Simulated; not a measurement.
**The self-interstitial Si_i (6-fold void) in SiO2 (P3_121) at charge 0**

One charge state (0) of a self-interstitial in SiO2 (P3_121), run in a cell of 72 host atoms with 1 Si put in.

Program: an electronic-structure code. Level of theory: plane-wave PAW DFT, r2SCAN; relaxation and single points of a defect supercell. Results are calculated unless marked as measured.

### Step 1. The starting structure

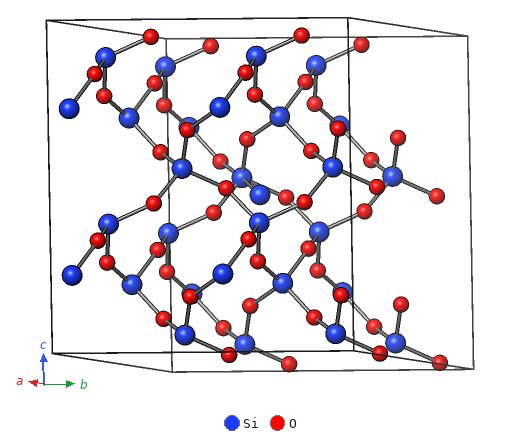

The cell as given, slightly off an axis (silicon blue, oxygen red). Some periodic images of atoms are drawn too.

The cell holds 73 atoms: 25 Si and 48 O. Cell: a = 9.842 Å, b = 9.842 Å, c = 10.833 Å, α = 90.0°, β = 90.0°, γ = 120.0°. It derives from SiO2 (space group P3_121). Nearest the centre at fractional (0.497, 0.163, 0.100): Si73 at 0.00 Å, O8 at 2.21 Å, O42 at 2.22 Å, O23 at 2.22 Å, O43 at 2.22 Å, Si3 at 2.37 Å, O18 at 2.44 Å, O49 at 2.55 Å.

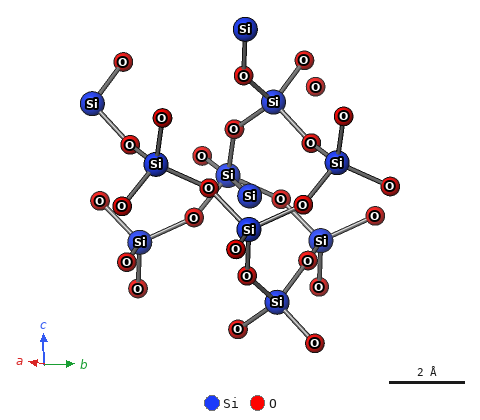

The atoms within 5 Å of the centre. Bonds to atoms that aren't drawn are left out.

The host's dielectric constants go in as inputs: (2.49, 2.49, 2.52) for the electrons alone, (4.64, 4.64, 4.86) with the ions, computed on the host (DFPT, PBEsol, on the r2SCAN cell), and a cell off the functional's own equilibrium shifts the ionic part.

The cell's shortest repeat is 9.8 Å.

### Step 2. Relaxing the atoms, r2SCAN

Each atom starts 0.05 Å or so off its site in a random direction. Forces are taken at one point at (¼, ¼, ¼).

Contents of q0.relax/input.yaml:

```yaml
crystal:
  lattice:
    - [9.84220413, 0.0, 0.0]
    - [-4.92110207, 8.52359881, 0.0]
    - [0.0, 0.0, 10.83306953]
  atoms:
    - { symbol: Si, position: [0.26551436, 0.26551436, 0.0] }
    - { symbol: Si, position: [0.0, 0.23448564, 0.33333333] }
    - { symbol: Si, position: [0.23448564, 0.0, 0.16666667] }
    - { symbol: O, position: [0.13451903, 0.2066065, 0.39229212] }
    - { symbol: O, position: [0.2933935, 0.42791253, 0.05895878] }
    - { symbol: O, position: [0.07208747, 0.36548097, 0.22562545] }
    - { symbol: O, position: [0.2066065, 0.13451903, 0.10770788] }
    - { symbol: O, position: [0.36548097, 0.07208747, 0.27437455] }
    - { symbol: O, position: [0.42791253, 0.2933935, 0.44104122] }
    - { symbol: Si, position: [0.26551436, 0.26551436, 0.5] }
    - { symbol: Si, position: [0.0, 0.23448564, 0.83333333] }
    - { symbol: Si, position: [0.23448564, 0.0, 0.66666667] }
    - { symbol: O, position: [0.13451903, 0.2066065, 0.89229212] }
    - { symbol: O, position: [0.2933935, 0.42791253, 0.55895878] }
    - { symbol: O, position: [0.07208747, 0.36548097, 0.72562545] }
    - { symbol: O, position: [0.2066065, 0.13451903, 0.60770788] }
    - { symbol: O, position: [0.36548097, 0.07208747, 0.77437455] }
    - { symbol: O, position: [0.42791253, 0.2933935, 0.94104122] }
    - { symbol: Si, position: [0.26551436, 0.76551436, 0.0] }
    - { symbol: Si, position: [0.0, 0.73448564, 0.33333333] }
    - { symbol: Si, position: [0.23448564, 0.5, 0.16666667] }
    - { symbol: O, position: [0.13451903, 0.7066065, 0.39229212] }
    - { symbol: O, position: [0.2933935, 0.92791253, 0.05895878] }
    - { symbol: O, position: [0.07208747, 0.86548097, 0.22562545] }
    - { symbol: O, position: [0.2066065, 0.63451903, 0.10770788] }
    - { symbol: O, position: [0.36548097, 0.57208747, 0.27437455] }
    - { symbol: O, position: [0.42791253, 0.7933935, 0.44104122] }
    - { symbol: Si, position: [0.26551436, 0.76551436, 0.5] }
    - { symbol: Si, position: [0.0, 0.73448564, 0.83333333] }
    - { symbol: Si, position: [0.23448564, 0.5, 0.66666667] }
    - { symbol: O, position: [0.13451903, 0.7066065, 0.89229212] }
    - { symbol: O, position: [0.2933935, 0.92791253, 0.55895878] }
    - { symbol: O, position: [0.07208747, 0.86548097, 0.72562545] }
    - { symbol: O, position: [0.2066065, 0.63451903, 0.60770788] }
    - { symbol: O, position: [0.36548097, 0.57208747, 0.77437455] }
    - { symbol: O, position: [0.42791253, 0.7933935, 0.94104122] }
    - { symbol: Si, position: [0.76551436, 0.26551436, 0.0] }
    - { symbol: Si, position: [0.5, 0.23448564, 0.33333333] }
    - { symbol: Si, position: [0.73448564, 0.0, 0.16666667] }
    - { symbol: O, position: [0.63451903, 0.2066065, 0.39229212] }
    - { symbol: O, position: [0.7933935, 0.42791253, 0.05895878] }
    - { symbol: O, position: [0.57208747, 0.36548097, 0.22562545] }
    - { symbol: O, position: [0.7066065, 0.13451903, 0.10770788] }
    - { symbol: O, position: [0.86548097, 0.07208747, 0.27437455] }
    - { symbol: O, position: [0.92791253, 0.2933935, 0.44104122] }
    - { symbol: Si, position: [0.76551436, 0.26551436, 0.5] }
    - { symbol: Si, position: [0.5, 0.23448564, 0.83333333] }
    - { symbol: Si, position: [0.73448564, 0.0, 0.66666667] }
    - { symbol: O, position: [0.63451903, 0.2066065, 0.89229212] }
    - { symbol: O, position: [0.7933935, 0.42791253, 0.55895878] }
    - { symbol: O, position: [0.57208747, 0.36548097, 0.72562545] }
    - { symbol: O, position: [0.7066065, 0.13451903, 0.60770788] }
    - { symbol: O, position: [0.86548097, 0.07208747, 0.77437455] }
    - { symbol: O, position: [0.92791253, 0.2933935, 0.94104122] }
    - { symbol: Si, position: [0.76551436, 0.76551436, 0.0] }
    - { symbol: Si, position: [0.5, 0.73448564, 0.33333333] }
    - { symbol: Si, position: [0.73448564, 0.5, 0.16666667] }
    - { symbol: O, position: [0.63451903, 0.7066065, 0.39229212] }
    - { symbol: O, position: [0.7933935, 0.92791253, 0.05895878] }
    - { symbol: O, position: [0.57208747, 0.86548097, 0.22562545] }
    - { symbol: O, position: [0.7066065, 0.63451903, 0.10770788] }
    - { symbol: O, position: [0.86548097, 0.57208747, 0.27437455] }
    - { symbol: O, position: [0.92791253, 0.7933935, 0.44104122] }
    - { symbol: Si, position: [0.76551436, 0.76551436, 0.5] }
    - { symbol: Si, position: [0.5, 0.73448564, 0.83333333] }
    - { symbol: Si, position: [0.73448564, 0.5, 0.66666667] }
    - { symbol: O, position: [0.63451903, 0.7066065, 0.89229212] }
    - { symbol: O, position: [0.7933935, 0.92791253, 0.55895878] }
    - { symbol: O, position: [0.57208747, 0.86548097, 0.72562545] }
    - { symbol: O, position: [0.7066065, 0.63451903, 0.60770788] }
    - { symbol: O, position: [0.86548097, 0.57208747, 0.77437455] }
    - { symbol: O, position: [0.92791253, 0.7933935, 0.94104122] }
    - { symbol: Si, position: [0.496901, 0.162989, 0.099574] }
  host:
    repeats: [2, 2, 2]
    atoms:
      - { symbol: Si, position: [0.53102872, 0.53102872, 0.0] }
      - { symbol: Si, position: [0.0, 0.46897128, 0.66666667] }
      # ... 7 more atoms of the perfect host
basis:
  ecutwfc: 500
  xc_grid: 2
hamiltonian:
  xc: r2scan
  pseudopotentials: { kind: paw, paw: { folder: soft_1 } }
kpoints:
  mp_grid: { grid: [1, 1, 1], shift: [0.25, 0.25, 0.25] }
scf:
  occupations: { method: fixed }
  max_iter: 80
output:
  forces: true
  charged_corrections:
    epsilon: [2.49, 2.49, 2.52]
    static_epsilon: [4.64, 4.64, 4.86]
    defect_position: [0.496901, 0.162989, 0.099574]
relax:
  f_tol: 0.02
  max_steps: 80
  random_displacement: { amplitude: 0.05, seed: 2436 }
checkpoint:
  write: "../q0.relax.run"
  compress: false
  write_wavefunctions: true
  write_every: 100000
```

The run is started by

```sh
$ dft run input.yaml --threads 8 --pin off --max-ram 22609MiB --backend cpu --events-out ev --progress --plain --runs-dir out
```

Numbers of over 12 decimals in the logs are rounded to 6 here.

Log:

```text
[... repeated set-up lines and file paths are left out, and long positions are rounded to six places ...]
Engine: dft, aarch64-unknown-linux-gnu
Pseudopotentials: kind: paw
Pseudopotential: Si, paw, valence charge 4, recommended cutoff 500 eV (meta_gga), soft_1/Si.paw
Pseudopotential: O, paw, valence charge 6, recommended cutoff 500 eV (meta_gga), soft_1/O.paw
Functional definition: r2SCAN
  parameter k0 = 0.174
  parameter k1 = 0.065
  parameter a1 = 4.9479
  exchange = r2scan_x(k0 = k0, k1 = k1, a1 = a1)
  correlation = r2scan_c
Crystal: 73 atoms, lattice volume = 908.797 Å³
Basis set: ecut = 500 eV, 23025 PW (Γ), exchange–correlation on 144×144×160 points (8 copies of the dense FFT grid, shifted against one another)
Bands: 267, of which v1, the nominal top of the filled ones, is band 194 counted from 1 (193 counted from 0)
Symmetry: 1 space group operations
k-points: 1
Non-local potential: Si, projectors of the file, l = 0: 2, l = 1: 2, l = 2: 1
Non-local potential: O, projectors of the file, l = 0: 2, l = 1: 2, l = 2: 1
PAW form: soft (Blöchl's): semilocal exchange-correlation on the pseudo side does not see the compensation charge
PAW frozen core: Si, regenerated for the run's functional (the file was generated under x = pbe(κ = 0.804, μ = 0.219515), c = pbe(β = 0.066725))
PAW frozen core: O, regenerated for the run's functional (the file was generated under x = pbe(κ = 0.804, μ = 0.219515), c = pbe(β = 0.066725))
PAW one-centre angular grid: Si, 302 points (default); XC on 160 Gauss nodes
PAW one-centre angular grid: O, 302 points (default); XC on 160 Gauss nodes
Initial density: superposition of atomic densities (chi_scale 0.1, normalization cell, long waves kept (reshape's long-wave potential 0.29 eV rms))
Initial wavefunctions: pseudopotential atomic-orbital guess
Functional: x = r2scan, c = r2scan; τ floored in thin density (d = 2e-4 eV/Å³)
SCF iter   1: F=—  HF=-43377.857574 eV  |F-HF|=—  |Δ(HF+E_count)|=         —  Δρ=1.30e-1  dr2=1.44e2  dr2_τ=1.65e1  ethr=3.10e-3  ⟨swp⟩=5.0  Hψ=874  notcnv=0  defer=71
preconditioner: auto → Resta (q_TF=auto, 2.367 Å⁻¹)  ε∞=2.9  [insulator: Δε(μ)=1.093 eV  Ē_g=15.119 eV  n_scr=212 (ndim 8)  ℏωp=21.0 eV  f_vac=0.004  ε∞_Penn≈2.9]
SCF iter   2: F=—  HF=-43344.863706 eV  |F-HF|=—  |Δ(HF+E_count)|=    3.30e1  Δρ=4.44e-2  dr2=1.09e1  dr2_τ=2.75e0  ethr=3.10e-3  ⟨swp⟩=4.0  Hψ=624  notcnv=0  defer=71
SCF iter   3: F=—  HF=-43347.507188 eV  |F-HF|=—  |Δ(HF+E_count)|=    2.64e0  Δρ=2.14e-2  dr2=2.49e0  dr2_τ=1.65e-1  ethr=2.82e-3  ⟨swp⟩=3.0  Hψ=209  notcnv=0  defer=71
SCF iter   4: F=—  HF=-43347.933368 eV  |F-HF|=—  |Δ(HF+E_count)|=   4.26e-1  Δρ=2.90e-3  dr2=7.24e-2  dr2_τ=6.73e-3  ethr=6.42e-4  ⟨swp⟩=4.0  Hψ=477  notcnv=0  defer=71
SCF iter   5: F=—  HF=-43347.959474 eV  |F-HF|=—  |Δ(HF+E_count)|=   2.61e-2  Δρ=3.01e-3  dr2=8.34e-2  dr2_τ=5.80e-3  ethr=1.87e-5  ⟨swp⟩=4.0  Hψ=401  notcnv=0  defer=71
SCF iter   6: F=—  HF=-43347.946200 eV  |F-HF|=—  |Δ(HF+E_count)|=   1.33e-2  Δρ=5.86e-4  dr2=3.87e-3  dr2_τ=2.32e-4  ethr=1.87e-5  ⟨swp⟩=3.0  Hψ=444  notcnv=0  defer=71
SCF iter   7: F=—  HF=-43347.947073 eV  |F-HF|=—  |Δ(HF+E_count)|=   8.74e-4  Δρ=4.18e-4  dr2=1.52e-3  dr2_τ=1.06e-4  ethr=9.98e-7  ⟨swp⟩=3.0  Hψ=397  notcnv=0  defer=71
SCF iter   8: F=—  HF=-43347.947039 eV  |F-HF|=—  |Δ(HF+E_count)|=   3.45e-5  Δρ=1.47e-4  dr2=2.14e-4  dr2_τ=8.16e-6  ethr=3.93e-7  ⟨swp⟩=2.0  Hψ=303  notcnv=0  defer=71
SCF iter   9: F=—  HF=-43347.947041 eV  |F-HF|=—  |Δ(HF+E_count)|=   1.76e-6  Δρ=3.65e-5  dr2=1.38e-5  dr2_τ=6.43e-7  ethr=5.52e-8  ⟨swp⟩=2.0  Hψ=365  notcnv=0  defer=71
SCF iter  10: F=-43347.947043 eV  HF=-43347.947044 eV  |F-HF|=2.43e-7  |Δ(HF+E_count)|=   2.95e-6  Δρ=1.33e-5  dr2=1.35e-6  dr2_τ=1.37e-7  ethr=2.58e-9  ⟨swp⟩=5.0  Hψ=807  notcnv=0
SCF 1 converged in 10 iterations: F = -43347.947043 eV  dr2 = 1.35e-6
  greatest PAW one-centre occupation: 0.880 electrons in one spin orbital (limit 2), on the O atom at site 42 (counted from 0), in its partial waves of l = 0
relax step   1: F+E_penalty+E_count = -43347.94704339 eV  Δ(F+E_penalty+E_count) = +0.000e0 eV  max|allowed force component| = 5.438e0 eV/Å  Δτ_max = 0.0000 Å  (10 SCF iters, dr2 threshold 1.00e-5 eV, accepted)
[... the SCF cycles and remarks between the steps are left out from here to the last step ...]
relax step   2: F+E_penalty+E_count = -43351.21175966 eV  Δ(F+E_penalty+E_count) = -3.265e0 eV  max|allowed force component| = 3.832e0 eV/Å  Δτ_max = 0.1214 Å  (6 SCF iters, dr2 threshold 1.00e-4 eV, accepted)
relax step   3: F+E_penalty+E_count = -43353.81345946 eV  Δ(F+E_penalty+E_count) = -2.602e0 eV  max|allowed force component| = 1.330e0 eV/Å  Δτ_max = 0.2000 Å  (7 SCF iters, dr2 threshold 1.00e-4 eV, accepted)
relax step   4: F+E_penalty+E_count = -43354.42630936 eV  Δ(F+E_penalty+E_count) = -6.128e-1 eV  max|allowed force component| = 8.002e-1 eV/Å  Δτ_max = 0.1112 Å  (6 SCF iters, dr2 threshold 1.00e-4 eV, accepted)
relax step   5: F+E_penalty+E_count = -43354.69619152 eV  Δ(F+E_penalty+E_count) = -2.699e-1 eV  max|allowed force component| = 9.633e-1 eV/Å  Δτ_max = 0.1933 Å  (6 SCF iters, dr2 threshold 7.72e-5 eV, accepted)
relax step   6: F+E_penalty+E_count = -43354.84341868 eV  Δ(F+E_penalty+E_count) = -1.472e-1 eV  max|allowed force component| = 3.438e-1 eV/Å  Δτ_max = 0.0501 Å  (5 SCF iters, dr2 threshold 1.00e-4 eV, accepted)
relax step   7: F+E_penalty+E_count = -43354.79067872 eV  Δ(F+E_penalty+E_count) = +5.274e-2 eV  max|allowed force component| = 3.441e-1 eV/Å  Δτ_max = 0.2000 Å  (7 SCF iters, dr2 threshold 1.51e-5 eV, rejected (line search))
relax step   8: F+E_penalty+E_count = -43354.93221324 eV  Δ(F+E_penalty+E_count) = -8.879e-2 eV  max|allowed force component| = 8.054e-2 eV/Å  Δτ_max = 0.1000 Å  (9 SCF iters, accepted)
relax step   9: F+E_penalty+E_count = -43354.94367988 eV  Δ(F+E_penalty+E_count) = -1.147e-2 eV  max|allowed force component| = 8.423e-2 eV/Å  Δτ_max = 0.0714 Å  (8 SCF iters, dr2 threshold 4.05e-7 eV, accepted)
relax step  10: F+E_penalty+E_count = -43354.93957971 eV  Δ(F+E_penalty+E_count) = +4.100e-3 eV  max|allowed force component| = 8.202e-2 eV/Å  Δτ_max = 0.0721 Å  (8 SCF iters, dr2 threshold 4.43e-7 eV, rejected (line search))
relax step  11: F+E_penalty+E_count = -43354.94075984 eV  Δ(F+E_penalty+E_count) = +2.920e-3 eV  max|allowed force component| = 1.864e-1 eV/Å  Δτ_max = 0.0230 Å  (8 SCF iters, rejected (line search))
relax step  12: F+E_penalty+E_count = -43354.94734791 eV  Δ(F+E_penalty+E_count) = -3.668e-3 eV  max|allowed force component| = 4.331e-2 eV/Å  Δτ_max = 0.0115 Å  (8 SCF iters, accepted)
relax step  13: F+E_penalty+E_count = -43354.94799632 eV  Δ(F+E_penalty+E_count) = -6.484e-4 eV  max|allowed force component| = 1.218e-2 eV/Å  Δτ_max = 0.0073 Å  (7 SCF iters, dr2 threshold 4.96e-7 eV, accepted)
iter 1 solved again at ethr=1.66e-11 eV; its pass at ethr=3.10e-3 eV (dr2=6.46e-8 eV) is discarded
SCF iter   1: F=—  HF=-43354.947996 eV  |F-HF|=—  |Δ(HF+E_count)|=         —  Δρ=3.00e-6  dr2=6.44e-8  dr2_τ=3.98e-9  ethr=1.66e-11  ⟨swp⟩=1.0  Hψ=608  notcnv=0  defer=68
SCF iter   2: F=-43354.947996 eV  HF=-43354.947996 eV  |F-HF|=5.85e-9  |Δ(HF+E_count)|=   1.39e-8  Δρ=1.32e-6  dr2=1.32e-8  dr2_τ=5.76e-10  ethr=1.66e-11  ⟨swp⟩=4.0  Hψ=755  notcnv=0
SCF 14 converged in 2 iterations: F = -43354.947996 eV  dr2 = 1.32e-8
relax step  14: F+E_penalty+E_count = -43354.94799633 eV  Δ(F+E_penalty+E_count) = -1.452e-8 eV  max|allowed force component| = 1.217e-2 eV/Å  Δτ_max = 0.0000 Å  (2 SCF iters, accepted)
NSCF: frozen V_eff on 1 k-points
the band table was solved once a step of the walk had ended and its energy, with any forces and stress, was formed, with the checks that follow a solve (1440 applications of the Hamiltonian). They found nothing against the state; [...]
iter 1 solved again at ethr=3.41e-12 eV; its pass at ethr=3.10e-3 eV (dr2=1.32e-8 eV) is discarded
SCF iter   1: F=—  HF=-43354.947996 eV  |F-HF|=—  |Δ(HF+E_count)|=         —  Δρ=1.32e-6  dr2=1.32e-8  dr2_τ=5.74e-10  ethr=3.41e-12  ⟨swp⟩=2.0  Hψ=939  notcnv=0
SCF iter   2: F=-43354.947996 eV  HF=-43354.947996 eV  |F-HF|=9.31e-10  |Δ(HF+E_count)|=   2.88e-9  Δρ=6.28e-7  dr2=3.52e-9  dr2_τ=1.07e-10  ethr=3.40e-12  ⟨swp⟩=3.0  Hψ=466  notcnv=0
SCF 15 converged in 2 iterations: F = -43354.947996 eV  dr2 = 3.52e-9
NSCF: frozen V_eff on 1 k-points
the band table was solved once a step of the walk had ended and its energy, with any forces and stress, was formed, with the checks that follow a solve (914 applications of the Hamiltonian). They found nothing against the state; [...]
SCF converged after 2 iterations
Free energy (F): -43354.947996 eV
Harris-Foulkes:  -43354.947996 eV  (|F-HF|=9.31e-10)
Internal energy: -43354.947996 eV  (E = F + TS)
E sigma→0 (E₀):  -43354.947996 eV
Fermi energy:    5.470483 eV
--- Per-component energies (eV) ---
  E_band       = -1840.162059
  E_kinetic    = 9446.846049
  E_local      = -23259.686138  (includes V_loc(G=0)·N_el)
  E_nonlocal   = 3012.576166
  E_hartree    = 8558.059813
  E_xc         = -4777.499791
  E_vxc        = -6278.085398  (∫ρ·V_xc dr)
  E_paw        = -20920.250385  (= ΣΔE_a)
  E_vpaw       = -2268.685604  (= ΣTr[D̂ρ^β])
  E_aug_tail   = 0.013556  (compensation charges beyond the density's cutoff)
  E_vtau       = 390.739471  (kinetic-family band-sum trace: ∫τ·v_τ [+ j·A + Jᵃ·Aᵃ] dr)
  E_ewald      = -15411.563265
  E_core_change = -3.444001  (= ΣΔE_core)
  E_smearing   = -0.000000  (= −TS)
  E_closure    = -0.000000  (closes the sum)
  Σ components = -43354.947996   (vs F -43354.947996, Δ=0.00e0)
--- Forces (eV/Å), atoms counted from 1 ---
  atom   1  Si    -0.00059302     0.00273864    -0.00178495
  atom   2  Si    -0.00165365    -0.00067954     0.00297597
  atom   3  Si    -0.00669156    -0.01131583     0.00165792
  [... 4 atoms left out ...]
  atom   8  O     -0.00055695    -0.00242585    -0.00333168
  [... 9 atoms left out ...]
  atom  18  O      0.00569183     0.00123082     0.00949793
  [... 4 atoms left out ...]
  atom  23  O     -0.00170627     0.00153908     0.00343856
  [... 13 atoms left out ...]
  atom  37  Si     0.00171063    -0.00039996    -0.00263267
  atom  38  Si     0.00486689     0.00278294     0.00120128
  [... 3 atoms left out ...]
  atom  42  O     -0.00538249    -0.00719610    -0.00922222
  atom  43  O      0.00676399    -0.00271308     0.00302191
  [... 5 atoms left out ...]
  atom  49  O      0.00271558    -0.00137294     0.00061293
  [... 23 atoms left out ...]
  atom  73  Si    -0.00229726     0.01215393    -0.00051639
  max |Σ_I F_I| component: 1.87e-3 eV/Å
--- Band table (eV) ---
  k-point 0: bands = ["-18.3600", "-18.2097", "-17.8399", "-17.7791", [... 259 left out ...] "15.0651", "15.1339", "15.2185", "15.2339"]
--- Relaxed structure (14 steps of the walk, 11 accepted, 0 SCFs on fresh bases) ---
  F+E_penalty+E_count = -43354.94799633 eV   max|allowed force component| = 1.217e-2 eV/Å
  atoms:
    - { symbol: Si, position: [0.248411, 0.252907, -0.002623] }
    - { symbol: Si, position: [-0.002821, 0.227245, 0.337444] }
    - { symbol: Si, position: [0.246091, 0.011990, 0.162537] }
    [... 4 atoms left out ...]
    - { symbol: O, position: [0.334937, 0.072037, 0.303239] }
    [... 9 atoms left out ...]
    - { symbol: O, position: [0.425169, 0.273098, 0.949858] }
    [... 4 atoms left out ...]
    - { symbol: O, position: [0.265571, 0.898831, 0.059090] }
    [... 13 atoms left out ...]
    - { symbol: Si, position: [0.753131, 0.265807, 0.003714] }
    - { symbol: Si, position: [0.488619, 0.230836, 0.345127] }
    [... 3 atoms left out ...]
    - { symbol: O, position: [0.574041, 0.347347, 0.216571] }
    - { symbol: O, position: [0.733257, 0.132683, 0.107006] }
    [... 5 atoms left out ...]
    - { symbol: O, position: [0.664097, 0.236763, 0.862927] }
    [... 23 atoms left out ...]
    - { symbol: Si, position: [0.499732, 0.199202, 0.083151] }
```

Elapsed: 3.4 min, on 8 threads of Arm Neoverse V2, shared host; peak memory 2.1 GiB; 19 min of CPU time.

(Continued in part 2 of 2.)

[Logs are printed without paths, hosts, clocks, repeated set-up lines and the standing remarks that a program may print on its own settings, such as how far it seeks lower states.]

[Hosts, paths, dates, database ids (printed as entryN), source tags and the programs' standing remarks are cut or masked in the printed files.]

[A defect's name tells the site on which it was built; relaxed atoms can leave that site.]

[For some hosts the program warned that the k-mesh of the response run may be too coarse for force constants and the static dielectric constant; such warnings are not shown here.]
